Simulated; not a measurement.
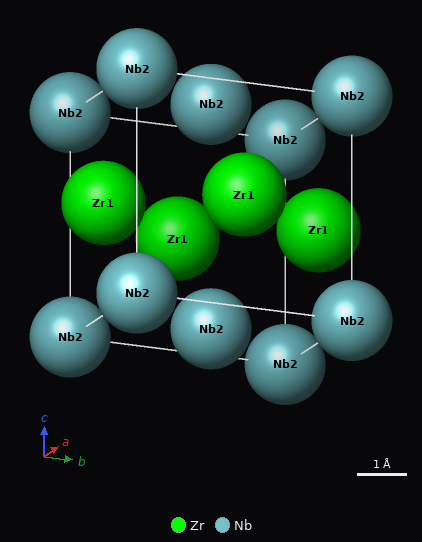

Fig. 1: The structure as given in the input (spheres-only view of the cell 2 times as large as that of the calculation, set on its symmetry axes, seen at an oblique angle; atoms are numbered from 1 in the order of the input).

# Single-point calculation, with input and output: ZrNb

ZrNb (Cmmm, 2 atoms in the cell), computed with DFT LDA, scalar-relativistic, plane waves, PAW, no spin polarisation.

The structure derives from a Materials Project entry. Figures and captions count atoms from 1; the log counts them from 0 in places.

Input:
```yaml
crystal:
  lattice:
    - [1.720188, -2.439556, 0.0]
    - [1.720188, 2.439556, 0.0]
    - [0.0, 0.0, 4.869488]
  atoms:
    - { symbol: Zr, position: [0.5, 0.5, 0.5] }
    - { symbol: Nb, position: [0.0, 0.0, 0.0] }
basis:
  ecutwfc: 420
  fft_grid_basis: typed
kpoints:
  mp_grid: { grid: [12, 12, 8] }
hamiltonian:
  xc: lda
scf:
  occupations: { method: gaussian, width: 0.05 }
output:
  forces: true
  stress: true
  eigenvalues: true
  bader: true
  write_density: true
  volumetric_format: npy
```

Command:
```bash
dft run input.yaml --threads 1 --pin off --max-ram 2560MiB --backend cpu --events-out ev --progress --plain --runs-dir out
```

What the program printed:
```
Engine: dft, aarch64-unknown-linux-gnu
Pseudopotentials: kind: paw
Pseudopotential: Zr, paw, valence charge 12, recommended cutoff 420 eV (normal), Zr.paw
Pseudopotential: Nb, paw, valence charge 13, recommended cutoff 420 eV (normal), Nb.paw
Functional definition: SPW92
  exchange = slater_x
  correlation = pw_c
Crystal: 2 atoms, lattice volume = 40.870 Å³
Basis set: ecut = 420 eV, 773 PW (Γ)
Bands: 17, of which v1, the nominal top of the filled ones, is band 13 counted from 1 (12 counted from 0)
Symmetry: 8 space group operations
Space group: Cmmm (ITA 65), of the structure as read, at distance tolerance 3.4e-5 Å
k-points: 215 of 1152
Non-local potential: Zr, projectors of the file, l = 0: 3, l = 1: 2, l = 2: 2, l = 3: 2
Non-local potential: Nb, projectors of the file, l = 0: 3, l = 1: 2, l = 2: 2, l = 3: 1
PAW form: soft (Blöchl's): semilocal exchange-correlation on the pseudo side does not see the compensation charge
PAW frozen core: Zr, regenerated for the run's functional, and the local potential with it (the file was generated under x = pbe(κ = 0.804, μ = 0.2195149727645171), c = pbe(β = 0.06672455060314922))
PAW frozen core: Nb, regenerated for the run's functional, and the local potential with it (the file was generated under x = pbe(κ = 0.804, μ = 0.2195149727645171), c = pbe(β = 0.06672455060314922))
PAW one-centre angular grid: Zr, 590 points (default); XC on 64 Gauss nodes
PAW one-centre angular grid: Nb, 590 points (default); XC on 64 Gauss nodes
Initial density: superposition of atomic densities (neutral atoms: chi_scale 0, normalization atom), corrected by the library's trained network
Initial wavefunctions: pseudopotential atomic-orbital guess
Functional: x = slater, c = lda
SCF iter   1: F=—  HF=-8519.770276 eV  |F-HF|=—  |Δ(HF+E_count)|=         —  Δρ=7.35e-3  dr2=5.01e-2  ethr=1.77e-3  ⟨swp⟩=5.5  Hψ=15650  notcnv=0
preconditioner: auto → none  [metal: Δε(μ)=0.004 eV  Ē_g=3.853 eV  σ=0.050 eV  W_gap=0.04  n_scr=6 (ndim 8)  ℏωp=17.4 eV  f_vac=0.000  D(μ)=3.98/eV (n_scr^D=42)  sad-step TF]
SCF iter   2: F=—  HF=-8519.769502 eV  |F-HF|=—  |Δ(HF+E_count)|=   7.74e-4  Δρ=5.39e-3  dr2=3.48e-2  ethr=2.00e-4  ⟨swp⟩=1.3  Hψ=5441  notcnv=0  defer=1
SCF iter   3: F=—  HF=-8519.766576 eV  |F-HF|=—  |Δ(HF+E_count)|=   2.93e-3  Δρ=1.27e-3  dr2=4.14e-4  ethr=1.39e-4  ⟨swp⟩=1.8  Hψ=3965  notcnv=0  defer=1
SCF iter   4: F=—  HF=-8519.766531 eV  |F-HF|=—  |Δ(HF+E_count)|=   4.46e-5  Δρ=4.07e-4  dr2=9.11e-5  ethr=1.65e-6  ⟨swp⟩=2.0  Hψ=6261  notcnv=0  defer=1
SCF iter   5: F=—  HF=-8519.766506 eV  |F-HF|=—  |Δ(HF+E_count)|=   2.52e-5  Δρ=1.27e-4  dr2=2.02e-5  ethr=3.65e-7  ⟨swp⟩=2.2  Hψ=5692  notcnv=0  defer=7
SCF iter   6: F=—  HF=-8519.766504 eV  |F-HF|=—  |Δ(HF+E_count)|=   1.94e-6  Δρ=1.96e-5  dr2=1.29e-7  ethr=8.10e-8  ⟨swp⟩=1.0  Hψ=3576  notcnv=0  defer=8
SCF iter   7: F=-8519.766504 eV  HF=-8519.766504 eV  |F-HF|=2.31e-10  |Δ(HF+E_count)|=   1.00e-8  Δρ=4.31e-6  dr2=3.54e-9  ethr=4.00e-10  ⟨swp⟩=5.0  Hψ=12865  notcnv=0
SCF 1 converged in 7 iterations: F = -8519.766504 eV  dr2 = 3.54e-9
  greatest PAW one-centre occupation: 0.998 electrons in one spin orbital (limit 2), on the Zr atom at site 0 (counted from 0), in its partial waves of l = 0
SCF converged after 7 iterations
Free energy (F): -8519.766504 eV
Harris-Foulkes:  -8519.766504 eV  (|F-HF|=2.31e-10)
Internal energy: -8519.761073 eV  (E = F + TS)
E sigma→0 (E₀):  -8519.763788 eV
Entropy (-TS):   -0.005431 eV (-2.716 meV/atom)
Fermi energy:    15.359728 eV
--- Per-component energies (eV) ---
  E_band       = -172.977531
  E_kinetic    = 727.907573
  E_local      = -1348.407017  (includes V_loc(G=0)·N_el)
  E_nonlocal   = 209.968138
  E_hartree    = 417.454338
  E_xc         = -334.179833
  E_vxc        = -402.311852  (∫ρ·V_xc dr)
  E_paw        = -5814.647229  (= ΣΔE_a)
  E_vpaw       = -195.044223  (= ΣTr[D̂ρ^β])
  E_aug_tail   = 0.000029  (compensation charges beyond the density's cutoff)
  E_ewald      = -2378.653166
  E_core_change = 0.796095  (= ΣΔE_core)
  E_smearing   = -0.005431  (= −TS)
  E_closure    = 0.000000  (closes the sum)
  Σ components = -8519.766504   (vs F -8519.766504, Δ=0.00e0)
--- Forces (eV/Å), atoms counted from 1 ---
  atom   1  Zr     0.00000000     0.00000000     0.00000000
  atom   2  Nb     0.00000000     0.00000000     0.00000000
  max |Σ_I F_I| component: 1.97e-31 eV/Å
--- Stress (GPa, compression-positive) ---
       -9.627103       0.000000       0.000000
        0.000000      -9.227397       0.000000
        0.000000       0.000000      -9.460934
  P = ⅓ Tr σ = -9.4385 GPa (-94.385 kbar)
--- Band table (eV; the first three rows and the last of 215) ---
  k-point 0: bands = ["-38.8684", "-32.7063", "-15.1098", "-14.6887", "-14.5218", "-10.7334", "-10.3696", "-10.1865", "9.7549", "12.1469", "14.1918", "16.0448", "16.0723", "16.1741", "17.4036", "18.2850", "18.3638"]
  k-point 1: bands = ["-38.8682", "-32.7067", "-15.1007", "-14.6880", "-14.5218", "-10.7493", "-10.3714", "-10.1865", "9.9031", "12.1753", "14.2454", "16.0478", "16.0841", "16.1812", "17.0188", "18.2474", "18.3489"]
  k-point 2: bands = ["-38.8679", "-32.7078", "-15.0785", "-14.6861", "-14.5218", "-10.7876", "-10.3757", "-10.1864", "10.3249", "12.2071", "14.3989", "15.8450", "15.8862", "16.3454", "16.5784", "18.0269", "18.3132"]
  k-point 214: bands = ["-38.7393", "-32.4913", "-15.3071", "-15.0045", "-14.9041", "-11.3922", "-10.8686", "-10.6001", "13.0704", "13.1673", "13.8741", "14.0806", "16.0992", "16.7325", "16.8993", "17.7977", "20.4917"]
--- Bader charges: 2 sites ---
  site symbol  charge [e]  shift [e]
     0     Zr      0.3837     0.0000
     1     Nb     -0.3837     0.0000
  estimated error of the sums over rays = 6.2e-4 e
```

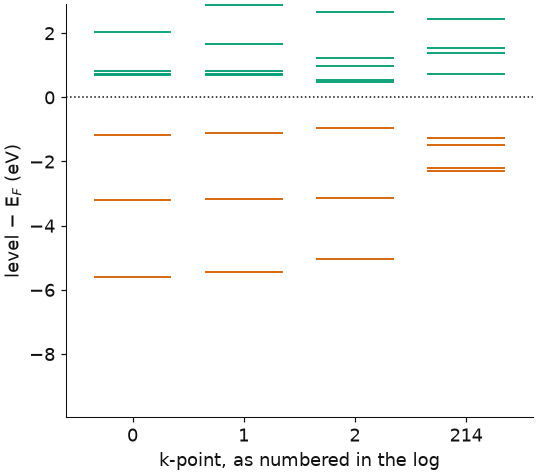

Fig. 2: Kohn–Sham levels near the Fermi level (dotted) at the few k-points that the log prints; levels within 0.02 eV of each other stand side by side. The system is metallic on the full mesh.

Summary:

| quantity | value |
| --- | --- |
| outcome | converged |
| space group (tolerance 0.01 Å) | Cmmm (65) |
| electrons treated | 25 |
| free energy | −8519.7665 eV |
| Fermi energy | 15.360 eV |
| gap on the k-point mesh | none (metallic) |
| pressure | −9.44 GPa |
| largest force (length of the vector) | under 0.001 eV/Å |
| hardware | 1 thread of Arm Neoverse V1, 24 GiB of memory available, shared host |
| wall time | 17 s |
| peak memory | 0.39 GiB |

Remarks:

The cell is under a tension of 9.4 GPa at this level, so it is not at its equilibrium volume.
